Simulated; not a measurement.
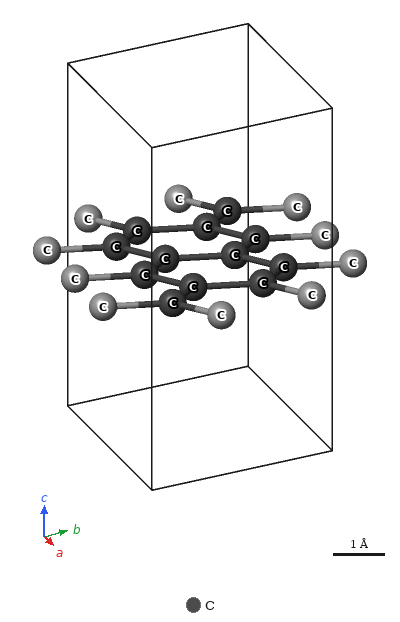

**Figure 1.** The input geometry (ball-and-stick view of the 3 × 2 repeat of the cell, with the vacuum cut short, seen slightly off an axis; neighbours outside the cell are drawn fainter). An atom can appear more than once, as a periodic image.

**C: single-point calculation**

System: C (P6/mmm, 2 atoms in the cell).
Method: DFT PBEsol, scalar-relativistic, plane waves, PAW, no spin polarisation.

The structure derives from a Materials Project entry.

## The program's output
```
Engine: dft, x86_64-unknown-linux-gnu
Pseudopotentials: kind: paw
Pseudopotential: C, paw, valence charge 4, recommended cutoff 420 eV (normal), C.paw
Functional definition: PBEsol
  exchange = pbesol_x
  correlation = pbesol_c
Crystal: 2 atoms, lattice volume = 44.533 Å³
Basis set: ecut = 420 eV, 839 PW (Γ), exchange–correlation on 36×36×120 points (8 copies of the dense FFT grid, shifted against one another)
Bands: 8, of which v1, the nominal top of the filled ones, is band 4 counted from 1 (3 counted from 0)
Symmetry: 24 space group operations
Space group: P6/mmm (ITA 191), of the structure as read, at distance tolerance 3.5e-5 Å
k-points: 38 of 288
Non-local potential: C, projectors of the file, l = 0: 2, l = 1: 2, l = 2: 1
PAW form: soft (Blöchl's): semilocal exchange-correlation on the pseudo side does not see the compensation charge
PAW frozen core: C, regenerated for the run's functional, and the local potential with it (the file was generated under x = pbe(κ = 0.804, μ = 0.2195149727645171), c = pbe(β = 0.06672455060314922))
PAW one-centre angular grid: C, 110 points (default); XC on 64 Gauss nodes
Initial density: superposition of atomic densities (neutral atoms: chi_scale 0, normalization atom), corrected by the library's trained network
Initial wavefunctions: pseudopotential atomic-orbital guess
Functional: x = pbesol(κ = 0.804, μ = 0.12345679012345678), c = pbesol(β = 0.046)
SCF iter   1: F=—  HF=-493.367389 eV  |F-HF|=—  |Δ(HF+E_count)|=         —  Δρ=2.69e-3  dr2=1.71e-3  ethr=1.77e-3  ⟨swp⟩=6.0  Hψ=2277  notcnv=0
preconditioner: auto → LDOS  [metal: Δε(μ)=0.000 eV  Ē_g=16.869 eV  σ=0.100 eV  W_gap=0.00  n_scr=4 (ndim 8)  ℏωp=15.7 eV  f_vac=0.571  D(μ)=0.31/eV (n_scr^D=2)  β→1.0]
SCF iter   2: F=—  HF=-493.368549 eV  |F-HF|=—  |Δ(HF+E_count)|=   1.16e-3  Δρ=2.81e-4  dr2=1.94e-5  ethr=2.14e-5  ⟨swp⟩=2.2  Hψ=874  notcnv=0
SCF iter   3: F=—  HF=-493.368570 eV  |F-HF|=—  |Δ(HF+E_count)|=   2.07e-5  Δρ=3.92e-5  dr2=2.19e-7  ethr=2.42e-7  ⟨swp⟩=2.3  Hψ=496  notcnv=0
iter 4 did not close the SCF: its close was put off for the readings that it lacked (scf_convergence_deferred on its scf_iter line)
SCF iter   4: F=-493.368571 eV  HF=-493.368571 eV  |F-HF|=1.76e-9  |Δ(HF+E_count)|=   8.23e-7  Δρ=5.05e-6  dr2=1.07e-8  ethr=2.74e-9  ⟨swp⟩=2.4  Hψ=457  notcnv=0
iter 5 did not close the SCF: its close was put off for the readings that it lacked (scf_convergence_deferred on its scf_iter line)
SCF iter   5: F=-493.368571 eV  HF=-493.368571 eV  |F-HF|=1.13e-10  |Δ(HF+E_count)|=  9.19e-10  Δρ=6.14e-7  dr2=7.64e-11  ethr=1.34e-10  ⟨swp⟩=2.6  Hψ=464  notcnv=0
SCF iter   6: F=-493.368571 eV  HF=-493.368571 eV  |F-HF|=2.00e-11  |Δ(HF+E_count)|=  8.54e-11  Δρ=6.62e-8  dr2=1.24e-12  ethr=1.00e-12  ⟨swp⟩=2.4  Hψ=1415  notcnv=0
SCF 1 converged in 6 iterations: F = -493.368571 eV  dr2 = 1.24e-12
  greatest PAW one-centre occupation: 0.673 electrons in one spin orbital (limit 2), on the C atom at site 1 (counted from 0), in its partial waves of l = 0
```

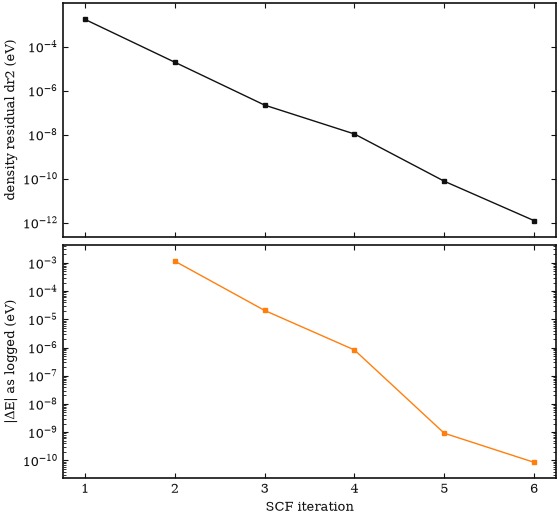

**Figure 2.** Convergence of the self-consistent field: density residual dr2 and size of the energy change against the SCF iteration. The residual falls at every step.

```
SCF converged after 6 iterations
Free energy (F): -493.368571 eV
Harris-Foulkes:  -493.368571 eV  (|F-HF|=2.00e-11)
Internal energy: -493.367004 eV  (E = F + TS)
E sigma→0 (E₀):  -493.367787 eV
Entropy (-TS):   -0.001567 eV (-0.784 meV/atom)
Fermi energy:    0.165659 eV
--- Per-component energies (eV) ---
  E_band       = -72.055728
  E_kinetic    = 181.848921
  E_local      = -1206.093695  (includes V_loc(G=0)·N_el)
  E_nonlocal   = 54.886241
  E_hartree    = 514.762810
  E_xc         = -95.190938
  E_vxc        = -118.288698  (∫ρ·V_xc dr)
  E_paw        = -190.986814  (= ΣΔE_a)
  E_vpaw       = -13.934155  (= ΣTr[D̂ρ^β])
  E_aug_tail   = 0.000016  (compensation charges beyond the density's cutoff)
  E_ewald      = 247.364256
  E_core_change = 0.042201  (= ΣΔE_core)
  E_smearing   = -0.001567  (= −TS)
  E_closure    = -0.000000  (closes the sum)
  Σ components = -493.368571   (vs F -493.368571, Δ=0.00e0)
--- Forces (eV/Å), atoms counted from 1 ---
  atom   1  C      0.00000000    -0.00000000     0.00000000
  atom   2  C      0.00000000     0.00000000     0.00000000
  max |Σ_I F_I| component: 2.22e-16 eV/Å
--- Stress (GPa, compression-positive) ---
        0.564524       0.000000       0.000000
        0.000000       0.564524       0.000000
        0.000000       0.000000       0.000867
  P = ⅓ Tr σ = 0.3766 GPa (3.766 kbar)
--- Band table (eV; the first three rows and the last of 38) ---
  k-point 0: bands = ["-19.4132", "-7.5652", "-2.8374", "-2.8374", "3.2663", "5.6363", "7.1845", "8.5393"]
  k-point 1: bands = ["-19.4132", "-7.5654", "-2.8378", "-2.8378", "3.9939", "4.0700", "8.5395", "8.5395"]
  k-point 2: bands = ["-19.2481", "-7.3667", "-3.4914", "-3.1832", "3.4911", "5.8561", "7.3957", "8.6137"]
  k-point 37: bands = ["-12.4076", "-12.4076", "-10.5312", "0.1656", "0.1656", "10.6732", "13.2548", "13.2548"]
```

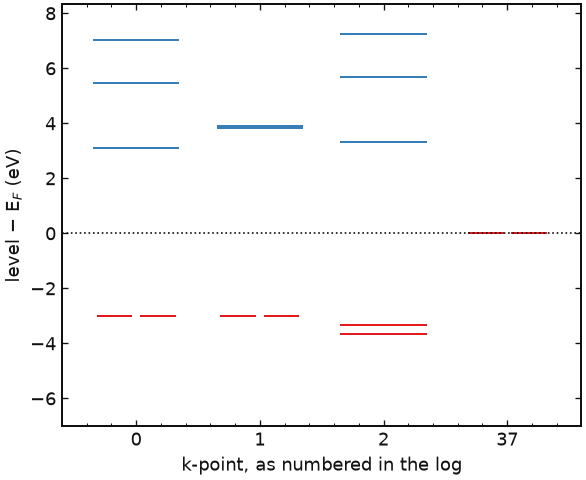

**Figure 3.** Kohn–Sham levels near the Fermi level (dotted) at the few k-points that the log prints; levels within 0.02 eV of each other stand side by side. The system is metallic on the full mesh.

This output came from the following input.

## Input
```yaml
crystal:
  lattice:
    - [2.4561701622, 0.0, 0.0]
    - [-1.2280850811, 2.1271057565, 0.0]
    - [0.0, 0.0, 8.52380336]
  atoms:
    - { symbol: C, position: [0.33333333, 0.66666667, 0.0] }
    - { symbol: C, position: [0.66666667, 0.33333333, 0.0] }
basis:
  ecutwfc: 420
kpoints:
  mp_grid: { grid: [12, 12, 2] }
hamiltonian:
  xc: pbesol
scf:
  occupations: { method: gaussian, width: 0.1 }
output:
  forces: true
  stress: true
  eigenvalues: true
```

Launch command:
```bash
dft run input.yaml --threads 2 --pin off --max-ram 5120MiB --backend cpu --events-out ev --progress --plain --runs-dir out
```

## Summary

| quantity | value |
| --- | --- |
| outcome | converged |
| space group (tolerance 0.01 Å) | P6/mmm (191) |
| electrons treated | 8 |
| free energy | −493.3686 eV |
| Fermi energy | 0.166 eV |
| gap on the k-point mesh | none (metallic) |
| pressure | 0.38 GPa |
| largest force (length of the vector) | under 0.001 eV/Å |
| hardware | 2 threads of AMD EPYC (Zen 3), 32 GiB of memory available, shared host |
| peak memory | 0.33 GiB |
